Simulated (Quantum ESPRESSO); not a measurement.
# Bands by layer and vacuum level of monolayer T-CdBr2, part 4 of 4

Wanted: the bands by layer, the work function or ionisation potential, and valence spectra of monolayer T-CdBr2. Spin–orbit coupling is left out of the bands unless a step names it.

Quantum ESPRESSO 7.5; DFT, PBEsol, plane waves, ultrasoft GBRV pseudopotentials, scalar-relativistic.

So far, gap on the k-mesh (eV): step 2 (the crystal that the slab is cut from) 2.72.

## Step 6: Bands by layer

The bands are solved at chosen points on the fixed potential, and their plane-wave coefficients give each state's share by layer.

bands.in reads:

```
&control
  calculation = 'bands'
  prefix = 'pes'
  outdir = './tmp'
  pseudo_dir = './pp'
  verbosity = 'high'
/
&system
  ibrav = 0
  nat = 3
  ntyp = 2
  ecutwfc = 40.0
  ecutrho = 200.0
  occupations = 'smearing'
  nbnd = 21
  smearing = 'fd'
  degauss = 0.00147
/
&electrons
  conv_thr = 1.8e-08
  mixing_beta = 0.3
  electron_maxstep = 120
  mixing_mode = 'local-TF'
  diago_full_acc = .true.
/
ATOMIC_SPECIES
Br 79.9040 br_pbesol_v1.4.uspp.F.UPF
Cd 112.4140 cd_pbesol_v1.uspp.F.UPF
CELL_PARAMETERS angstrom
 3.949999880 0.000000000 0.000000000
 -1.974999940 3.420798650 0.000000000
 0.000000000 0.000000000 18.111665850
ATOMIC_POSITIONS crystal
Br 0.333333330 0.666666670 0.586076890
Cd 0.666666670 0.333333330 0.500000000
Br 0.000000000 0.000000000 0.413923110
K_POINTS crystal
48
 0.33333333 0.33333333 0.00000000 1
 0.31666667 0.31666667 0.00000000 1
 0.30000000 0.30000000 0.00000000 1
 0.28333333 0.28333333 0.00000000 1
 0.26666667 0.26666667 0.00000000 1
 0.25000000 0.25000000 0.00000000 1
 ! [... 40 more points ...]
 0.36666667 0.26666667 0.00000000 1
 0.35000000 0.30000000 0.00000000 1
```

The run is started by

```sh
$ OMP_NUM_THREADS=1 mpirun -n 4 pw.x -nk 4 -in bands.in > bands.out
```

The log of the run:

```text
[banner, memory and clock lines left out]
Program PWSCF v.7.5 starts

          URL

     Atomic positions and unit cell read from directory:
     ./tmp/pes.save/

     Message from routine setup:
     using ibrav=0 with symmetry is DISCOURAGED, use correct ibrav instead

     G-vector sticks info

     bravais-lattice index     =            0
     lattice parameter (alat)  =       7.4644  a.u.
     unit-cell volume          =    1651.5039 (a.u.)^3
     number of atoms/cell      =            3
     number of atomic types    =            2
     number of electrons       =        26.00
     number of Kohn-Sham states=           21
     kinetic-energy cutoff     =      40.0000  Ry
     charge density cutoff     =     200.0000  Ry
     Exchange-correlation= SLA  PW   PSX  PSC
                           (   1   4  10   8   0   0   0)

     celldm(1)=   7.464418  celldm(2)=   0.000000  celldm(3)=   0.000000
     celldm(4)=   0.000000  celldm(5)=   0.000000  celldm(6)=   0.000000

     crystal axes: (cart. coord. in units of alat)
               a(1) = (   1.000000   0.000000   0.000000 )
               a(2) = (  -0.500000   0.866025   0.000000 )
               a(3) = (   0.000000   0.000000   4.585232 )

     reciprocal axes: (cart. coord. in units 2 pi/alat)
               b(1) = (  1.000000  0.577351 -0.000000 )
               b(2) = (  0.000000  1.154701  0.000000 )
               b(3) = (  0.000000 -0.000000  0.218091 )

     PseudoPot. # 1 for Br read from file:
     ./pp/br_pbesol_v1.4.uspp.F.UPF
     Pseudo is Ultrasoft + core correction, Zval =  7.0
     Generated by new atomic code, or converted to UPF format
     Using radial grid of  879 points,  6 beta functions with:
                l(1) =   0
                l(2) =   0
                l(3) =   1
                l(4) =   1
                l(5) =   2
                l(6) =   2
     Q(r) pseudized with  8 coefficients,  rinner =    1.200   1.200   1.200
                                                       1.200   1.200

     PseudoPot. # 2 for Cd read from file:
     ./pp/cd_pbesol_v1.uspp.F.UPF
     Pseudo is Ultrasoft + core correction, Zval = 12.0
     Generated by new atomic code, or converted to UPF format
     Using radial grid of  889 points,  6 beta functions with:
                l(1) =   0
                l(2) =   0
                l(3) =   1
                l(4) =   1
                l(5) =   2
                l(6) =   2
     Q(r) pseudized with  6 coefficients,  rinner =    1.000   1.000   1.000
                                                       1.000   1.000

     atomic species   valence    mass     pseudopotential
     Br                7.00    79.90400     Br( 1.00)
     Cd               12.00   112.41400     Cd( 1.00)

     12 Sym. Ops., with inversion, found ( 6 have fractional translation)

                                    s                        frac. trans.

      isym =  1     identity

 cryst.   s( 1) = (     1          0          0      )
                  (     0          1          0      )
                  (     0          0          1      )

 cart.    s( 1) = (  1.0000000  0.0000000  0.0000000 )
                  (  0.0000000  1.0000000  0.0000000 )
                  (  0.0000000  0.0000000  1.0000000 )

      isym =  2     180 deg rotation - cart. axis [1,0,0]

 cryst.   s( 2) = (     1          0          0      )    f =( -0.3333333 )
                  (    -1         -1          0      )       (  0.3333333 )
                  (     0          0         -1      )       (  0.0000000 )

 cart.    s( 2) = (  1.0000000  0.0000000  0.0000000 )    f =( -0.5000000 )
                  (  0.0000000 -1.0000000  0.0000000 )       (  0.2886750 )
                  (  0.0000000  0.0000000 -1.0000000 )       (  0.0000000 )

      isym =  3     120 deg rotation - cryst. axis [0,0,1]

 cryst.   s( 3) = (     0          1          0      )
                  (    -1         -1          0      )
                  (     0          0          1      )

 cart.    s( 3) = ( -0.5000000 -0.8660258  0.0000000 )
                  (  0.8660250 -0.5000000  0.0000000 )
                  (  0.0000000  0.0000000  1.0000000 )

      isym =  4     120 deg rotation - cryst. axis [0,0,-1]

 cryst.   s( 4) = (    -1         -1          0      )
                  (     1          0          0      )
                  (     0          0          1      )

 cart.    s( 4) = ( -0.5000000  0.8660258  0.0000000 )
[...]
isym =  5     180 deg rotation - cryst. axis [0,1,0]

 cryst.   s( 5) = (    -1         -1          0      )    f =( -0.3333333 )
                  (     0          1          0      )       (  0.3333333 )
                  (     0          0         -1      )       (  0.0000000 )

 cart.    s( 5) = ( -0.5000000 -0.8660258  0.0000000 )    f =( -0.5000000 )
                  ( -0.8660250  0.5000000  0.0000000 )       (  0.2886750 )
                  (  0.0000000  0.0000000 -1.0000000 )       (  0.0000000 )

      isym =  6     180 deg rotation - cryst. axis [1,1,0]

 cryst.   s( 6) = (     0          1          0      )    f =( -0.3333333 )
                  (     1          0          0      )       (  0.3333333 )
                  (     0          0         -1      )       (  0.0000000 )

 cart.    s( 6) = ( -0.5000000  0.8660258  0.0000000 )    f =( -0.5000000 )
[...]
cart. coord. in units 2pi/alat
        k(    1) = (   0.3333333   0.5773505   0.0000000), wk =   0.0416667
        k(    2) = (   0.3166667   0.5484830   0.0000000), wk =   0.0416667
        k(    3) = (   0.3000000   0.5196155   0.0000000), wk =   0.0416667
        k(    4) = (   0.2833333   0.4907480   0.0000000), wk =   0.0416667
        k(    5) = (   0.2666667   0.4618804   0.0000000), wk =   0.0416667
        k(    6) = (   0.2500000   0.4330129   0.0000000), wk =   0.0416667
        k(    7) = (   0.2333333   0.4041454   0.0000000), wk =   0.0416667
        k(    8) = (   0.2166667   0.3752779   0.0000000), wk =   0.0416667
        k(    9) = (   0.2000000   0.3464103   0.0000000), wk =   0.0416667
        k(   10) = (   0.1833333   0.3175428   0.0000000), wk =   0.0416667
[...]
cryst. coord.
[...]
k(   44) = (   0.4166667   0.1666667   0.0000000), wk =   0.0416667
        k(   45) = (   0.4000000   0.2000000   0.0000000), wk =   0.0416667
        k(   46) = (   0.3833333   0.2333333   0.0000000), wk =   0.0416667
        k(   47) = (   0.3666667   0.2666667   0.0000000), wk =   0.0416667
        k(   48) = (   0.3500000   0.3000000   0.0000000), wk =   0.0416667

     Dense  grid:    78791 G-vectors     FFT dimensions: (  36,  36, 160)

     Smooth grid:    56333 G-vectors     FFT dimensions: (  36,  36, 144)

     Dynamical RAM for                 wfc:       2.26 MB

     Dynamical RAM for     wfc (w. buffer):       2.26 MB

     Dynamical RAM for           str. fact:       2.40 MB

     Dynamical RAM for           local pot:       0.00 MB

     Dynamical RAM for          nlocal pot:       5.81 MB

     Dynamical RAM for                qrad:       2.27 MB

     Dynamical RAM for          rho,v,vnew:       8.35 MB

     Dynamical RAM for           G-vectors:       4.94 MB

     Dynamical RAM for          h,s,v(r/c):       0.08 MB

     Dynamical RAM for          <psi|beta>:       0.02 MB

     Dynamical RAM for                 psi:       4.52 MB

     Dynamical RAM for                hpsi:       4.52 MB

     Dynamical RAM for                spsi:       4.52 MB

     Dynamical RAM for      wfcinit/wfcrot:       4.53 MB

     Dynamical RAM for           addusdens:      57.41 MB

     The potential is recalculated from file :
     ./tmp/pes.save/charge-density

     negative rho (up, down):  2.122E-02 0.000E+00
     Starting wfcs are   17 randomized atomic wfcs +    4 random wfcs

     Band Structure Calculation
     Davidson diagonalization with overlap

     Computing kpt #:     1  of    12 on this pool

     Computing kpt #:     2  of    12 on this pool

     Computing kpt #:     3  of    12 on this pool

     Computing kpt #:     4  of    12 on this pool

     Computing kpt #:     5  of    12 on this pool

     Computing kpt #:     6  of    12 on this pool
     c_bands:  1 eigenvalues not converged

     Computing kpt #:     7  of    12 on this pool

     Computing kpt #:     8  of    12 on this pool

     Computing kpt #:     9  of    12 on this pool

     Computing kpt #:    10  of    12 on this pool

     Computing kpt #:    11  of    12 on this pool

     Computing kpt #:    12  of    12 on this pool

     ethr =  6.92E-11,  avg # of iterations = 88.9

     End of band structure calculation

          k = 0.3333 0.5774 0.0000 (  7008 PWs)   bands (ev):

   -16.6798 -16.6798 -10.1404 -10.1404 -10.0155 -10.0155  -9.9827  -6.9878
    -5.7427  -5.7427  -5.4381  -3.9110  -3.9110   1.0201   3.9847   3.9847
     5.7023   5.8959   6.3085   6.3085   6.4636

          k = 0.3167 0.5485 0.0000 (  7012 PWs)   bands (ev):

   -16.6849 -16.6774 -10.1570 -10.1288 -10.0216 -10.0120  -9.9776  -6.9892
    -5.7624  -5.7442  -5.3906  -3.9551  -3.8656   1.0149   3.9668   3.9892
     5.6590   5.8667   6.2801   6.2809   6.5106

          k = 0.3000 0.5196 0.0000 (  7012 PWs)   bands (ev):

   -16.6950 -16.6761 -10.1762 -10.1230 -10.0240 -10.0150  -9.9670  -6.9917
    -5.8135  -5.7180  -5.2862  -3.9988  -3.8195   1.0040   3.9538   3.9637
     5.5565   5.7859   6.2136   6.2439   6.5374

          k = 0.2833 0.4907 0.0000 (  7002 PWs)   bands (ev):

   -16.7106 -16.6759 -10.1955 -10.1225 -10.0245 -10.0204  -9.9571  -6.9917
    -5.8547  -5.6691  -5.1626  -4.0385  -3.7773   0.9932   3.9215   3.9355
     5.4328   5.6533   6.1465   6.1819   6.4659

          k = 0.2667 0.4619 0.0000 (  7032 PWs)   bands (ev):

   -16.7317 -16.6770 -10.2134 -10.1257 -10.0270 -10.0254  -9.9505  -6.9863
    -5.8710  -5.6036  -5.0330  -4.0699  -3.7427   0.9865   3.8739   3.9031
     5.3082   5.4816   6.0718   6.0821   6.2935

          k = 0.2500 0.4330 0.0000 (  7034 PWs)   bands (ev):

[...]
5.1870   5.2951   5.9232   5.9740   6.0742

          k = 0.2333 0.4041 0.0000 (  7027 PWs)   bands (ev):

[...]
5.0607   5.1090   5.7606   5.8186   5.8604

          k = 0.2167 0.3753 0.0000 (  7035 PWs)   bands (ev):

[...]
4.9123   4.9269   5.5938   5.6634   5.7016

          k = 0.2000 0.3464 0.0000 (  7045 PWs)   bands (ev):

[...]
4.7315   4.7469   5.4275   5.5311   5.6306

          k = 0.1833 0.3175 0.0000 (  7059 PWs)   bands (ev):

[...]
4.5272   4.5688   5.2852   5.4216   5.6337

[...]
k = 0.4167 0.4330 0.0000 (  7014 PWs)   bands (ev):

[...]
4.9765   5.1416   6.2183   6.2743   6.6731

          k = 0.4000 0.4619 0.0000 (  7012 PWs)   bands (ev):

[...]
5.1400   5.3297   6.2227   6.2861   6.7077

          k = 0.3833 0.4907 0.0000 (  7032 PWs)   bands (ev):

[...]
-5.9852  -5.5564  -5.1907  -3.9792  -3.8024   0.9313   3.6987   4.1608
     5.3265   5.5372   6.2199   6.2876   6.7193

          k = 0.3667 0.5196 0.0000 (  7032 PWs)   bands (ev):

   -16.6868 -16.6817 -10.1760 -10.1285 -10.0365  -9.9936  -9.9677  -6.9970
    -5.8875  -5.6472  -5.2961  -3.9753  -3.8328   0.9846   3.8433   4.0740
     5.5119   5.7285   6.2272   6.2868   6.6566

          k = 0.3500 0.5485 0.0000 (  7022 PWs)   bands (ev):

   -16.6830 -16.6790 -10.1568 -10.1297 -10.0261 -10.0059  -9.9783  -6.9899
    -5.7959  -5.7104  -5.3926  -3.9499  -3.8695   1.0124   3.9385   4.0174
     5.6520   5.8567   6.2660   6.2974   6.5359

     XML data file, pseudopotentials, collected wavefunctions

                                        0.00s GPU  (    1171 calls)
```

It took 2.5 min on 4 MPI ranks of Intel Xeon at 2.50GHz (Skylake/Cascade Lake), shared host.

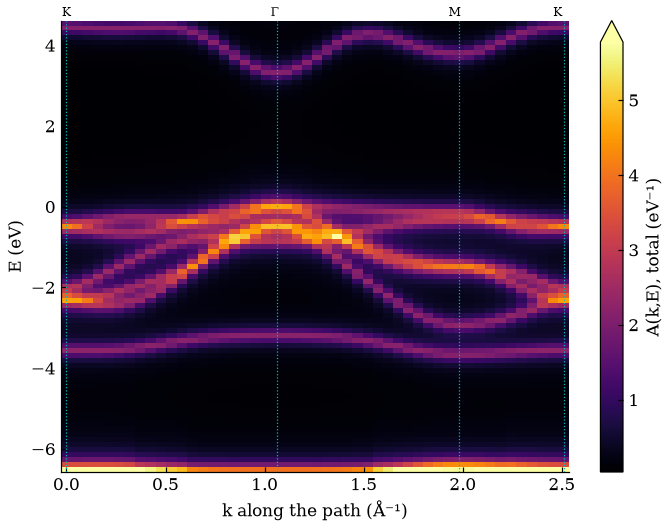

A(k,E), total over k along the path and E. Zero: valence-band maximum.

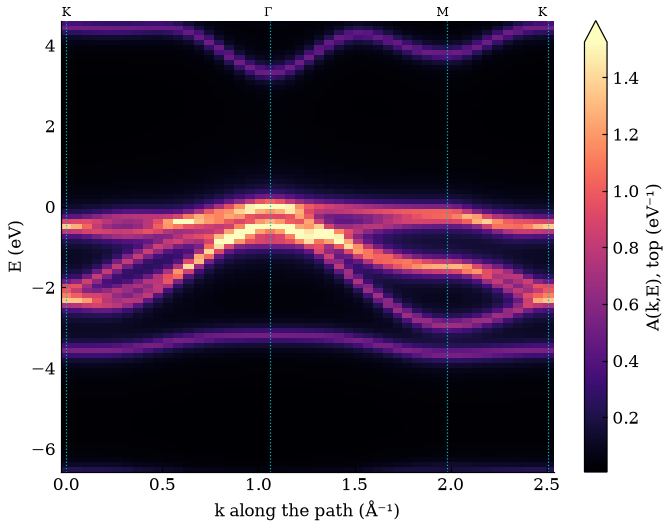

A(k,E), top over k along the path and E. Zero: valence-band maximum.

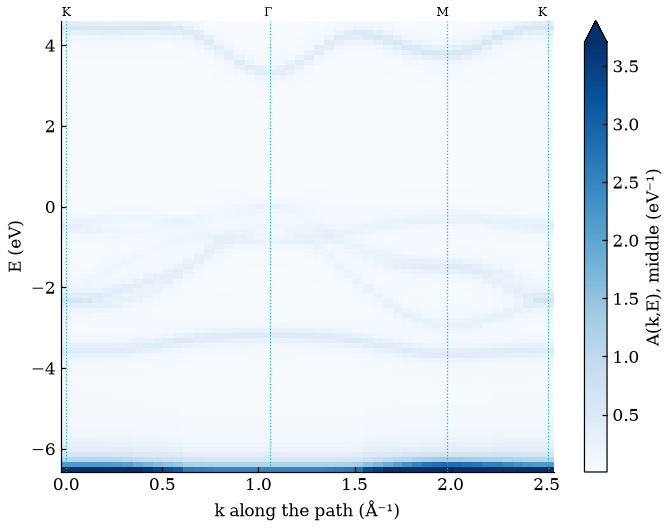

A(k,E), middle over k along the path and E. Zero: valence-band maximum.

Peaks of A(k,E) at the labelled points: for each region the eleven nearest the zero at most, each over 6 % of that point's highest, and the highest may be left out; weight and spread sum the levels within three half widths or 0.3 eV, so near peaks share levels. Peaks of the spectral function, the first 40 of 47 rows:

```
point  weight on  E (eV)  A (1/eV)  weight near the peak  rms spread of levels (eV)
    K      total   -3.56     2.238                     1                          0
    K      total   -2.32     4.722                     3                      0.144
    K      total   -2.04     3.087                     3                      0.144
    K      total   -0.48     4.301                     2                          0
    K      total    4.44     2.128                     1                          0
    K        top   -3.56     0.535                 0.239                          0
    K        top    -2.3     1.382                 0.936                      0.148
    K        top   -2.04     1.039                 0.936                      0.148
    K        top   -0.48     1.377                 0.641                          0
    K        top    4.44     0.504                 0.237                          0
    K     middle   -3.56     0.451                   0.2                          0
    K     middle   -2.32     0.671                 0.324                      0.073
    K     middle   -0.48     0.368                 0.169                          0
    K     middle    4.44     0.594                 0.279                          0
    Γ      total    -3.2     2.167                     1                          0
    Γ      total   -0.84      2.89                     3                      0.175
    Γ      total   -0.48     4.942                     3                      0.175
    Γ      total       0     4.695                     2                          0
    Γ      total    3.32     2.163                     1                          0
    Γ        top    -3.2     0.512                 0.236                          0
    Γ        top   -0.82     0.897                 1.015                      0.168
    Γ        top   -0.48     1.768                 1.015                      0.168
    Γ        top       0     1.735                 0.744                          0
    Γ        top    3.32     0.498                 0.229                          0
    Γ     middle    -3.2     0.476                  0.22                          0
    Γ     middle   -0.84     0.209                 0.149                      0.184
    Γ     middle   -0.48     0.185                 0.149                      0.184
    Γ     middle       0     0.217                 0.092                          0
    Γ     middle    3.32     0.397                 0.186                          0
    M      total    -6.5     5.704                     4                      0.139
    M      total   -3.66     2.261                     1                          0
    M      total   -2.94     2.284                     1                          0
    M      total   -1.48     4.134                     2                      0.034
    M      total   -0.28     3.148                     2                      0.094
    M      total    -0.2     3.141                     2                      0.094
    M      total    3.76     2.136                     1                          0
    M        top   -3.66     0.557                 0.245                          0
    M        top   -2.94      0.69                 0.306                          0
    M        top   -1.48     1.283                 0.621                      0.034
    M        top   -0.18       1.1                 0.674                      0.093
```

States with weight above 0.08 nearest the zero at K of the zone, within the window kept, -6.8 to 4.5 eV (levels that the program groups as degenerate share a row):

```
E (eV)  weight, total  weight, top  weight, middle
 -6.71           2.00         0.08            1.00
 -6.58           2.00         0.05            1.67
 -6.55           1.00         0.03            0.45
 -3.56           1.00         0.24            0.20
 -2.31           2.00         0.57            0.30
 -2.01           1.00         0.36            0.02
 -0.48           2.00         0.64            0.17
  4.45           1.00         0.24            0.28
```

States with weight above 0.08 nearest the zero at Γ of the zone, within the window kept, -6.8 to 4.5 eV (levels that the program groups as degenerate share a row):

```
E (eV)  weight, total  weight, top  weight, middle
 -6.77           1.00         0.04            0.52
 -6.59           2.00         0.02            1.31
 -3.19           1.00         0.24            0.22
 -0.85           1.00         0.29            0.08
 -0.48           2.00         0.72            0.07
  0.00           2.00         0.74            0.09
  3.32           1.00         0.23            0.19
```

States with weight above 0.08 nearest the zero at M of the zone, within the window kept, -6.8 to 4.5 eV (levels that the program groups as degenerate share a row):

```
E (eV)  weight, total  weight, top  weight, middle
 -6.62           1.00         0.06            0.44
 -6.48           1.00         0.00            0.84
 -6.45           1.00         0.04            0.58
 -3.65           1.00         0.24            0.20
 -2.93           1.00         0.31            0.11
 -1.51           1.00         0.30            0.13
 -1.45           1.00         0.32            0.08
 -0.33           1.00         0.29            0.10
 -0.15           1.00         0.39            0.03
  3.77           1.00         0.23            0.27
```

## Step 7: Results

| Quantity | Value |
| --- | --- |
| ionisation potential | 7.15 eV |
| electron affinity (Kohn–Sham) | 3.83 eV |

The valence top of monolayer T-CdBr2 lies 7.15 eV below the vacuum and the lowest empty level 3.83 eV. The gap on the path is direct at Γ. The scalar-relativistic gap is 0.60 eV wider than in the crystal as given, the usual direction, since the bands that disperse along the stacking narrow in few sheets; relaxation of the sheet may add to it. The in-plane lattice is the parent's, not this functional's own, and band edges are sensitive to such strain. Spin–orbit coupling is left out, which matters for the heavy atoms here. The affinity uses the Kohn–Sham gap, which is too small, so the true affinity is lower and the true ionisation potential usually higher.

[Logs are printed without paths, hosts, clocks, repeated set-up lines and the standing remarks that a program may print on its own settings, such as how far it seeks lower states.]

[Hosts, paths, dates, database ids (printed as entryN), source tags and the programs' standing remarks are cut or masked in the printed files.]

[Maps of the electrostatic potential energy from the unnamed code leave out the sawtooth potential of an applied field or a dipole correction, so their vacuum need not be flat; work functions include it.]
